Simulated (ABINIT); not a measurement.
# Zero-point renormalisation of the gap of BN by perturbation theory

How far do phonons shift the band edges of BN, and how fast does the sum over wavevectors converge?

Calculated with ABINIT 10.8.3; DFT LDA, scalar-relativistic, plane waves, PseudoDojo norm-conserving pseudopotentials.

### Step 1. Set-up

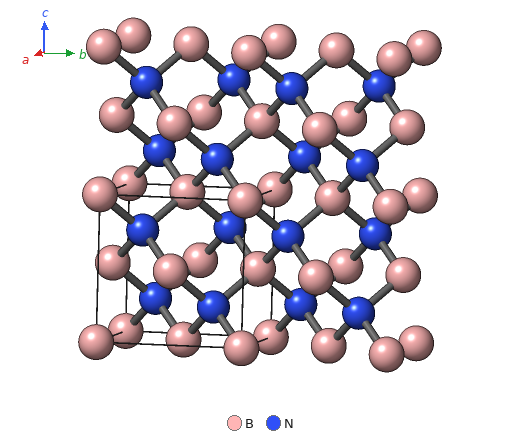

The cell as given, slightly off an axis (boron pink, nitrogen blue). 1×2×2 cells are drawn. This picture shows the conventional cell, with its axes. Bonds to atoms that aren't drawn are left out. Some periodic images of atoms are drawn too.

### Step 2. Ground state

The ground state, with its potential written out for the Sternheimer part of the self-energy.

The input, gs.abi:

```
# ground state
tolvrs 1.0d-16
prtden 1
prtwf 1

# basis, mesh and filling
ecut 42.0
ngkpt 8 8 8
nshiftk 1
shiftk 0.0 0.0 0.0
istwfk *1
occopt 1
nband 4
nstep 100
diemac 9.0
prtebands 0
prtgsr 0

# cell and atoms
acell 3*1.0 Angstrom
rprim 
    -1.813001 0.0 1.813001
    0.0 1.813001 1.813001
    -1.813001 1.813001 0.0
ntypat 2
znucl 5 7
natom 2
typat 1 2
xred 
    0.0 0.0 0.0
    0.75 0.75 0.75
pp_dirpath "./pseudo"
pseudos "B.upf, N.upf"

prtpot 1
```

The run is started by

```bash
$ OMP_NUM_THREADS=1 mpirun -n 5 abinit gs.abi > gs.log
```

Numbers of over 12 decimals in the logs are rounded to 6 here.

The program printed:

```text
- input  file    -> gs.abi
- output file    -> gs.abo
- root for input  files -> gsi
- root for output files -> gso

 Symmetries : space group F-4 3 m (#216); Bravais cF (face-center cubic)
================================================================================
 Values of the parameters that define the memory need of the present run
     intxc =       0    ionmov =       0      iscf =       7    lmnmax =       4
     lnmax =       4     mgfft =      30  mpssoang =       2    mqgrid =    3001
[...]
0.04688    0.09375    0.04688    0.02344    0.01172
           xangst      0.0000000000E+00  0.0000000000E+00  0.0000000000E+00
[...]
xcart      0.0000000000E+00  0.0000000000E+00  0.0000000000E+00
                      -5.1391130340E+00  5.1391130340E+00  5.1391130340E+00
             xred      0.0000000000E+00  0.0000000000E+00  0.0000000000E+00
                       7.5000000000E-01  7.5000000000E-01  7.5000000000E-01
            znucl        5.00000    7.00000

================================================================================
[key lines of the parts left out:]
pressure_GPa:  -1.3852E+01
```

Elapsed: 4.3 s, on 5 MPI ranks of Intel Xeon at 2.80GHz (Skylake/Cascade Lake), shared host; peak memory 0.07 GiB; 20 s of CPU time.

This step gave:

```
free energy     : -365.3171 eV
volume per atom : 5.959 Å³
pressure        : -13.85 GPa
```

At -13.9 GPa the cell is away from the equilibrium volume of this level: left free, it would shrink.

### Step 3. Phonons and first-order potentials

Phonons and first-order potentials on the 4×4×4 mesh, with the field response for the long-range dipole terms.

The input, dfpt.abi:

```
ndtset 9

# common to the responses
getwfk_filepath "gso_WFK"
nqpt 1
kptopt 3
rfphon 1
rfatpol 1 2
rfdir 1 1 1
tolvrs 1.0d-08
prtpot 1
prtwf 0
prepgkk 0

# d/dk
qpt1 0.0 0.0 0.0
kptopt1 2
rfphon1 0
rfelfd1 2
iscf1 -3
tolvrs1 0.0
tolwfr1 1.0d-18
prtwf1 1
prtpot1 0

# zone centre: displacements and field
qpt2 0.0 0.0 0.0
kptopt2 2
rfelfd2 3
getddk2 1

# the other wavevectors
qpt3 0.25 0.0 0.0
qpt4 0.5 0.0 0.0
qpt5 0.25 0.25 0.0
qpt6 0.5 0.25 0.0
qpt7 -0.25 0.25 0.0
qpt8 0.5 0.5 0.0
qpt9 -0.25 0.5 0.25
getwfq_filepath3 "gso_WFK"
getwfq_filepath4 "gso_WFK"
getwfq_filepath5 "gso_WFK"
getwfq_filepath6 "gso_WFK"
getwfq_filepath7 "gso_WFK"
getwfq_filepath8 "gso_WFK"
getwfq_filepath9 "gso_WFK"

# basis, mesh and filling
ecut 42.0
ngkpt 8 8 8
nshiftk 1
shiftk 0.0 0.0 0.0
istwfk *1
occopt 1
nband 4
nstep 100
diemac 9.0
prtebands 0
prtgsr 0

# cell and atoms
acell 3*1.0 Angstrom
rprim 
    -1.813001 0.0 1.813001
    0.0 1.813001 1.813001
    -1.813001 1.813001 0.0
ntypat 2
znucl 5 7
natom 2
typat 1 2
xred 
    0.0 0.0 0.0
    0.75 0.75 0.75
pp_dirpath "./pseudo"
pseudos "B.upf, N.upf"
```

The run is started by

```bash
$ OMP_NUM_THREADS=1 mpirun -n 5 abinit dfpt.abi > dfpt.log
```

The program printed:

```text
- input  file    -> dfpt.abi
- output file    -> dfpt.abo
- root for input  files -> dfpti
- root for output files -> dfpto

 DATASET    1 : space group F-4 3 m (#216); Bravais cF (face-center cubic)
================================================================================
 Values of the parameters that define the memory need for DATASET  1 (RF).
     intxc =       0      iscf =      -3    lmnmax =       4     lnmax =       4
     mgfft =      30  mpssoang =       2    mqgrid =    3001     natom =       2
[...]
[...]
                       outvars : Printing only first  50 k-points.
           xangst      0.0000000000E+00  0.0000000000E+00  0.0000000000E+00
[...]
xcart      0.0000000000E+00  0.0000000000E+00  0.0000000000E+00
                      -5.1391130340E+00  5.1391130340E+00  5.1391130340E+00
             xred      0.0000000000E+00  0.0000000000E+00  0.0000000000E+00
                       7.5000000000E-01  7.5000000000E-01  7.5000000000E-01
            znucl        5.00000    7.00000

================================================================================
```

Elapsed: 11 min, on 5 MPI ranks; peak memory 0.11 GiB; 56 min of CPU time.

ε∞:

```
4.56 0.00 0.00
0.00 4.56 0.00
0.00 0.00 4.56
```

The ε∞ is isotropic, 4.56.

### Step 4. Bands for the sum, k-mesh 4×4×4

The sum over wavevectors needs wavefunctions at k + q, with a few empty bands.

The input, nscf4_14.abi:

```
# bands on the mesh of the sum
iscf -2
getden_filepath "gso_DEN"
tolwfr 1.0d-16
nbdbuf 4
prtwf 1

# basis, mesh and filling
ecut 42.0
ngkpt 4 4 4
nshiftk 1
shiftk 0.0 0.0 0.0
istwfk *1
occopt 1
nband 18
nstep 100
diemac 9.0
prtebands 0
prtgsr 0

# cell and atoms
acell 3*1.0 Angstrom
rprim 
    -1.813001 0.0 1.813001
    0.0 1.813001 1.813001
    -1.813001 1.813001 0.0
ntypat 2
znucl 5 7
natom 2
typat 1 2
xred 
    0.0 0.0 0.0
    0.75 0.75 0.75
pp_dirpath "./pseudo"
pseudos "B.upf, N.upf"
```

The run is started by

```bash
$ OMP_NUM_THREADS=1 mpirun -n 5 abinit nscf4_14.abi > nscf4_14.log
```

The program printed:

```text
- input  file    -> nscf4_14.abi
- output file    -> nscf4_14.abo
- root for input  files -> nscf4_14i
- root for output files -> nscf4_14o

 Symmetries : space group F-4 3 m (#216); Bravais cF (face-center cubic)
================================================================================
 Values of the parameters that define the memory need of the present run
     intxc =       0    ionmov =       0      iscf =      -2    lmnmax =       4
     lnmax =       4     mgfft =      30  mpssoang =       2    mqgrid =    3001
[...]
typat      1  2
              wtk        0.01563    0.12500    0.06250    0.09375    0.37500    0.18750
                         0.04688    0.09375
           xangst      0.0000000000E+00  0.0000000000E+00  0.0000000000E+00
[...]
xcart      0.0000000000E+00  0.0000000000E+00  0.0000000000E+00
                      -5.1391130340E+00  5.1391130340E+00  5.1391130340E+00
             xred      0.0000000000E+00  0.0000000000E+00  0.0000000000E+00
                       7.5000000000E-01  7.5000000000E-01  7.5000000000E-01
            znucl        5.00000    7.00000

================================================================================
```

Run time: 3.4 s. Hardware: 5 MPI ranks; peak memory 0.07 GiB; 16 s of CPU time.

This step gave:

* gap on the mesh of this run: 4.407 eV

### Step 5. Self-energy, k-mesh 4×4×4, fine mesh 4×4×4

The Fan–Migdal and Debye–Waller terms at the band edges. High empty bands enter by the Sternheimer equation, and the divergence of polar coupling at the zone centre is integrated analytically.

The input, eph_q4.abi:

```
# electron-phonon self-energy
optdriver 7
eph_task 4
getddb_filepath "merged_DDB"
getdvdb_filepath "merged_DVDB"
getwfk_filepath "nscf4_14o_WFK"
getpot_filepath "gso_POT"
ddb_ngqpt 4 4 4
eph_ngqpt_fine 4 4 4
eph_stern 1
eph_intmeth 1
zcut 0.01 eV
tmesh 0.0 100.0 9
gw_qprange 0
symsigma 1
eph_frohl_ntheta 12
nfreqsp 241
freqspmax 2.4 eV
prtphdos 0
mixprec 1
boxcutmin 1.1
tolwfr 1.0d-14

# basis, mesh and filling
ecut 42.0
ngkpt 4 4 4
nshiftk 1
shiftk 0.0 0.0 0.0
istwfk *1
occopt 1
nband 14
nstep 100
diemac 9.0
prtebands 0
prtgsr 0

# cell and atoms
acell 3*1.0 Angstrom
rprim 
    -1.813001 0.0 1.813001
    0.0 1.813001 1.813001
    -1.813001 1.813001 0.0
ntypat 2
znucl 5 7
natom 2
typat 1 2
xred 
    0.0 0.0 0.0
    0.75 0.75 0.75
pp_dirpath "./pseudo"
pseudos "B.upf, N.upf"
```

The input, mrgddb.in:

```
merged_DDB
merged
8
dfpto_DS2_DDB
dfpto_DS3_DDB
dfpto_DS4_DDB
dfpto_DS5_DDB
dfpto_DS6_DDB
dfpto_DS7_DDB
dfpto_DS8_DDB
dfpto_DS9_DDB
```

The input, mrgdv.in:

```
merged_DVDB
merged
28
dfpto_DS2_POT1
dfpto_DS2_POT4
dfpto_DS3_POT1
dfpto_DS3_POT2
dfpto_DS3_POT4
dfpto_DS3_POT5
dfpto_DS4_POT1
dfpto_DS4_POT2
dfpto_DS4_POT4
dfpto_DS4_POT5
dfpto_DS5_POT1
dfpto_DS5_POT4
dfpto_DS6_POT1
dfpto_DS6_POT2
dfpto_DS6_POT3
dfpto_DS6_POT4
dfpto_DS6_POT5
dfpto_DS6_POT6
dfpto_DS7_POT1
dfpto_DS7_POT3
dfpto_DS7_POT4
dfpto_DS7_POT6
dfpto_DS8_POT1
dfpto_DS8_POT4
dfpto_DS9_POT1
dfpto_DS9_POT2
dfpto_DS9_POT4
dfpto_DS9_POT5
```

The run is started by

```bash
$ OMP_NUM_THREADS=1 mpirun -n 5 abinit eph_q4.abi > eph_q4.log
```

The program printed:

```text
- input  file    -> eph_q4.abi
- output file    -> eph_q4.abo
- root for input  files -> eph_q4i
- root for output files -> eph_q4o

 Symmetries : space group F-4 3 m (#216); Bravais cF (face-center cubic)
================================================================================
 Values of the parameters that define the memory need of the present run
     intxc =       0    ionmov =       0      iscf =       7    lmnmax =       4
     lnmax =       4     mgfft =      16  mpssoang =       2    mqgrid =    3001
[...]
tolwfr      1.00000000E-14
            tmesh      0.00000000E+00  1.00000000E+02  9.00000000E+00
            typat      1  2
           xangst      0.0000000000E+00  0.0000000000E+00  0.0000000000E+00
[...]
xcart      0.0000000000E+00  0.0000000000E+00  0.0000000000E+00
                      -5.1391130340E+00  5.1391130340E+00  5.1391130340E+00
             xred      0.0000000000E+00  0.0000000000E+00  0.0000000000E+00
                       7.5000000000E-01  7.5000000000E-01  7.5000000000E-01
             zcut      3.67493222E-04 Hartree
            znucl        5.00000    7.00000

================================================================================
```

Run time: 4.5 s. Hardware: 5 MPI ranks; peak memory 0.08 GiB.

Bands 1 to 4 are filled; E_QP and Z are left blank where the level sits near a pole and the linearised equation fails. Self energy, by row:

| T (K) | k1 | k2 | k3 | band | E_KS (eV) | E_QP (eV) | E_QP - E_KS (eV) | Re Sigma(E_KS) (eV) | Im Sigma(E_KS) (eV) | Z | Fan-Migdal (eV) | Debye-Waller (eV) |
| --- | --- | --- | --- | --- | --- | --- | --- | --- | --- | --- | --- | --- |
| 0 | 0 | 0 | 0 | 2 | 7.888 | 8.061 | 0.173 | 0.259 | -0.001 | 0.67 | -2.078 | 2.337 |
| 0 | 0 | 0 | 0 | 3 | 7.888 | 8.061 | 0.173 | 0.259 | -0.001 | 0.67 | -2.078 | 2.337 |
| 0 | 0 | 0 | 0 | 4 | 7.888 | 8.061 | 0.173 | 0.259 | -0.001 | 0.67 | -2.078 | 2.337 |
| 0 | 0 | 0 | 0 | 5 | 16.59 | 16.39 | -0.198 | -0.314 | -0.003 | 0.631 | -1.809 | 1.494 |
| 0 | 0 | 0 | 0 | 6 | 16.59 | 16.39 | -0.198 | -0.314 | -0.003 | 0.631 | -1.809 | 1.494 |
| 0 | 0 | 0 | 0 | 7 | 16.59 | 16.39 | -0.198 | -0.314 | -0.003 | 0.631 | -1.809 | 1.494 |
| 300 | 0 | 0 | 0 | 2 | 7.888 | 8.062 | 0.174 | 0.262 | -0.001 | 0.665 | -2.339 | 2.6 |
| 300 | 0 | 0 | 0 | 3 | 7.888 | 8.062 | 0.174 | 0.262 | -0.001 | 0.665 | -2.339 | 2.6 |
| 300 | 0 | 0 | 0 | 4 | 7.888 | 8.062 | 0.174 | 0.262 | -0.001 | 0.665 | -2.339 | 2.6 |
| 300 | 0 | 0 | 0 | 5 | 16.59 | 16.39 | -0.201 | -0.323 | -0.003 | 0.622 | -1.966 | 1.642 |
| 300 | 0 | 0 | 0 | 6 | 16.59 | 16.39 | -0.201 | -0.323 | -0.003 | 0.622 | -1.966 | 1.642 |
| 300 | 0 | 0 | 0 | 7 | 16.59 | 16.39 | -0.201 | -0.323 | -0.003 | 0.622 | -1.966 | 1.642 |
| 600 | 0 | 0 | 0 | 2 | 7.888 | 8.066 | 0.178 | 0.284 | -0.001 | 0.627 | -3.313 | 3.597 |
| 600 | 0 | 0 | 0 | 3 | 7.888 | 8.066 | 0.178 | 0.284 | -0.001 | 0.627 | -3.313 | 3.597 |
| 600 | 0 | 0 | 0 | 4 | 7.888 | 8.066 | 0.178 | 0.284 | -0.001 | 0.627 | -3.313 | 3.597 |
| 600 | 0 | 0 | 0 | 5 | 16.59 | 16.38 | -0.213 | -0.374 | -0.004 | 0.57 | -2.6 | 2.226 |
| 600 | 0 | 0 | 0 | 6 | 16.59 | 16.38 | -0.213 | -0.374 | -0.004 | 0.57 | -2.6 | 2.226 |
| 600 | 0 | 0 | 0 | 7 | 16.59 | 16.38 | -0.213 | -0.374 | -0.004 | 0.57 | -2.6 | 2.226 |
| 0 | 0.5 | 0.5 | 0 | 3 | 3.001 | 3.159 | 0.158 | 0.265 | -0.006 | 0.598 | -1.335 | 1.6 |
| 0 | 0.5 | 0.5 | 0 | 4 | 3.001 | 3.159 | 0.158 | 0.265 | -0.006 | 0.598 | -1.335 | 1.6 |
| 0 | 0.5 | 0.5 | 0 | 5 | 12.29 | 12.07 | -0.221 | -0.358 | -0.006 | 0.617 | -0.696 | 0.338 |
| 300 | 0.5 | 0.5 | 0 | 3 | 3.001 | 3.16 | 0.159 | 0.278 | -0.007 | 0.571 | -1.497 | 1.776 |
| 300 | 0.5 | 0.5 | 0 | 4 | 3.001 | 3.16 | 0.159 | 0.278 | -0.007 | 0.571 | -1.497 | 1.776 |
| 300 | 0.5 | 0.5 | 0 | 5 | 12.29 | 12.07 | -0.222 | -0.362 | -0.006 | 0.614 | -0.733 | 0.371 |
| 600 | 0.5 | 0.5 | 0 | 3 | 3.001 | - | - | 0.346 | -0.012 | - | -2.101 | 2.447 |
| 600 | 0.5 | 0.5 | 0 | 4 | 3.001 | - | - | 0.346 | -0.012 | - | -2.101 | 2.447 |
| 600 | 0.5 | 0.5 | 0 | 5 | 12.29 | 12.07 | -0.228 | -0.391 | -0.007 | 0.583 | -0.895 | 0.503 |

Non-adiabatic Allen-Heine-Cardona theory, fixed cell. The shift of the fundamental gap, on the mass shell by temperature:

| temperature (K) | shift of the fundamental gap, on the mass shell (meV) |
| --- | --- |
| 0 | -617 |
| 100 | -617 |
| 200 | -617 |
| 300 | -624 |
| 400 | -636 |
| 500 | -653 |
| 600 | -675 |
| 700 | -700 |
| 800 | -729 |

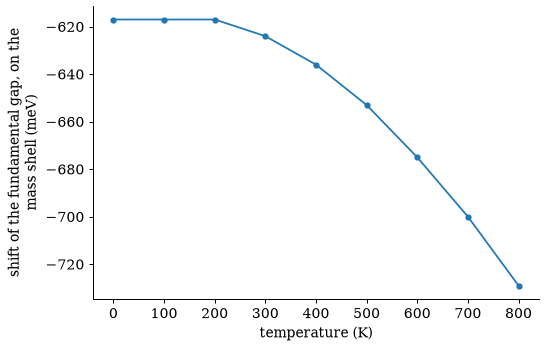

Shift of the fundamental gap, on the mass shell, plotted against temperature.

### Step 6. Self-energy, k-mesh 8×8×8, fine mesh 8×8×8

A denser mesh for the sum, with the potentials interpolated from the coarse one.

eph_q8.abi, as its differences from eph_q4.abi of step 5:

```diff
@@ -5,6 +5,6 @@
 getdvdb_filepath "merged_DVDB"
-getwfk_filepath "nscf4_14o_WFK"
+getwfk_filepath "nscf8_14o_WFK"
 getpot_filepath "gso_POT"
 ddb_ngqpt 4 4 4
-eph_ngqpt_fine 4 4 4
+eph_ngqpt_fine 8 8 8
 eph_stern 1
@@ -25,3 +25,3 @@
 ecut 42.0
-ngkpt 4 4 4
+ngkpt 8 8 8
 nshiftk 1
```

The run is started by

```bash
$ OMP_NUM_THREADS=1 mpirun -n 5 abinit eph_q8.abi > eph_q8.log
```

The program printed:

```text
- input  file    -> eph_q8.abi
- output file    -> eph_q8.abo
- root for input  files -> eph_q8i
- root for output files -> eph_q8o

 Symmetries : space group F-4 3 m (#216); Bravais cF (face-center cubic)
================================================================================
 Values of the parameters that define the memory need of the present run
     intxc =       0    ionmov =       0      iscf =       7    lmnmax =       4
     lnmax =       4     mgfft =      16  mpssoang =       2    mqgrid =    3001
[...]
tolwfr      1.00000000E-14
            tmesh      0.00000000E+00  1.00000000E+02  9.00000000E+00
            typat      1  2
           xangst      0.0000000000E+00  0.0000000000E+00  0.0000000000E+00
[...]
xcart      0.0000000000E+00  0.0000000000E+00  0.0000000000E+00
                      -5.1391130340E+00  5.1391130340E+00  5.1391130340E+00
             xred      0.0000000000E+00  0.0000000000E+00  0.0000000000E+00
                       7.5000000000E-01  7.5000000000E-01  7.5000000000E-01
             zcut      3.67493222E-04 Hartree
            znucl        5.00000    7.00000

================================================================================
```

The job ended after 6.8 s (5 MPI ranks; peak memory 0.09 GiB; 33 s of CPU time).

Bands 1 to 4 are filled; E_QP and Z are left blank where the level sits near a pole and the linearised equation fails. Self energy, by row:

| T (K) | k1 | k2 | k3 | band | E_KS (eV) | E_QP (eV) | E_QP - E_KS (eV) | Re Sigma(E_KS) (eV) | Im Sigma(E_KS) (eV) | Z | Fan-Migdal (eV) | Debye-Waller (eV) |
| --- | --- | --- | --- | --- | --- | --- | --- | --- | --- | --- | --- | --- |
| 0 | 0 | 0 | 0 | 2 | 7.888 | 8.067 | 0.179 | 0.211 | -0.001 | 0.847 | -2.194 | 2.406 |
| 0 | 0 | 0 | 0 | 3 | 7.888 | 8.067 | 0.179 | 0.211 | -0.001 | 0.847 | -2.194 | 2.406 |
| 0 | 0 | 0 | 0 | 4 | 7.888 | 8.067 | 0.179 | 0.211 | -0.001 | 0.847 | -2.194 | 2.406 |
| 0 | 0 | 0 | 0 | 5 | 16.59 | - | - | -0.147 | -0.014 | - | -1.679 | 1.532 |
| 0 | 0 | 0 | 0 | 6 | 16.59 | - | - | -0.147 | -0.014 | - | -1.679 | 1.532 |
| 0 | 0 | 0 | 0 | 7 | 16.59 | - | - | -0.147 | -0.014 | - | -1.679 | 1.532 |
| 300 | 0 | 0 | 0 | 2 | 7.888 | 8.069 | 0.181 | 0.215 | -0.001 | 0.842 | -2.543 | 2.758 |
| 300 | 0 | 0 | 0 | 3 | 7.888 | 8.069 | 0.181 | 0.215 | -0.001 | 0.842 | -2.543 | 2.758 |
| 300 | 0 | 0 | 0 | 4 | 7.888 | 8.069 | 0.181 | 0.215 | -0.001 | 0.842 | -2.543 | 2.758 |
| 300 | 0 | 0 | 0 | 5 | 16.59 | - | - | -0.156 | -0.015 | - | -1.885 | 1.729 |
| 300 | 0 | 0 | 0 | 6 | 16.59 | - | - | -0.156 | -0.015 | - | -1.885 | 1.729 |
| 300 | 0 | 0 | 0 | 7 | 16.59 | - | - | -0.156 | -0.015 | - | -1.885 | 1.729 |
| 600 | 0 | 0 | 0 | 2 | 7.888 | 8.085 | 0.197 | 0.244 | -0.002 | 0.806 | -3.653 | 3.897 |
| 600 | 0 | 0 | 0 | 3 | 7.888 | 8.085 | 0.197 | 0.244 | -0.002 | 0.806 | -3.653 | 3.897 |
| 600 | 0 | 0 | 0 | 4 | 7.888 | 8.085 | 0.197 | 0.244 | -0.002 | 0.806 | -3.653 | 3.897 |
| 600 | 0 | 0 | 0 | 5 | 16.59 | - | - | -0.205 | -0.019 | - | -2.596 | 2.391 |
| 600 | 0 | 0 | 0 | 6 | 16.59 | - | - | -0.205 | -0.019 | - | -2.596 | 2.391 |
| 600 | 0 | 0 | 0 | 7 | 16.59 | - | - | -0.205 | -0.019 | - | -2.596 | 2.391 |
| 0 | 0.5 | 0.5 | 0 | 3 | 3.001 | - | - | 0.008 | -0.208 | - | -1.637 | 1.645 |
| 0 | 0.5 | 0.5 | 0 | 4 | 3.001 | - | - | 0.008 | -0.208 | - | -1.637 | 1.645 |
| 0 | 0.5 | 0.5 | 0 | 5 | 12.29 | 12.09 | -0.208 | -0.235 | -0.001 | 0.885 | -0.582 | 0.346 |
| 300 | 0.5 | 0.5 | 0 | 3 | 3.001 | - | - | 0.008 | -0.213 | - | -1.872 | 1.881 |
| 300 | 0.5 | 0.5 | 0 | 4 | 3.001 | - | - | 0.008 | -0.213 | - | -1.872 | 1.881 |
| 300 | 0.5 | 0.5 | 0 | 5 | 12.29 | 12.08 | -0.212 | -0.241 | -0.001 | 0.882 | -0.632 | 0.391 |
| 600 | 0.5 | 0.5 | 0 | 3 | 3.001 | - | - | -0.002 | -0.239 | - | -2.649 | 2.647 |
| 600 | 0.5 | 0.5 | 0 | 4 | 3.001 | - | - | -0.002 | -0.239 | - | -2.649 | 2.647 |
| 600 | 0.5 | 0.5 | 0 | 5 | 12.29 | 12.06 | -0.238 | -0.275 | -0.002 | 0.863 | -0.816 | 0.541 |

Non-adiabatic Allen-Heine-Cardona theory, fixed cell. Table of shift of the fundamental gap, on the mass shell by temperature:

| temperature (K) | shift of the fundamental gap, on the mass shell (meV) |
| --- | --- |
| 0 | -446 |
| 100 | -446 |
| 200 | -449 |
| 300 | -456 |
| 400 | -471 |
| 500 | -492 |
| 600 | -519 |
| 700 | -551 |
| 800 | -585 |

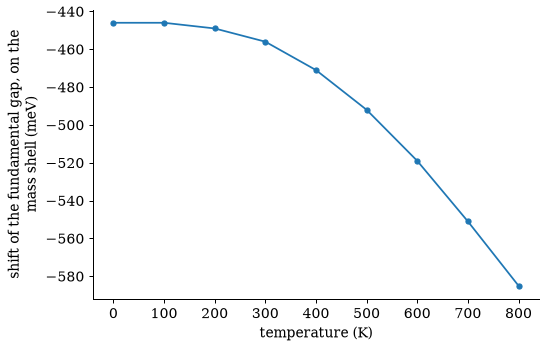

Shift of the fundamental gap, on the mass shell, plotted against temperature.

On the mass shell the zero-point shift moves by +171 meV from the mesh before.

[end of part 1 of 2]

[Launcher and loader lines and one remark on files are left out of these logs.]

[Logs are printed without paths, hosts, clocks, repeated set-up lines and the standing remarks that a program may print on its own settings, such as how far it seeks lower states.]

[Hosts, paths, dates, database ids (printed as entryN), source tags and the programs' standing remarks are cut or masked in the printed files.]
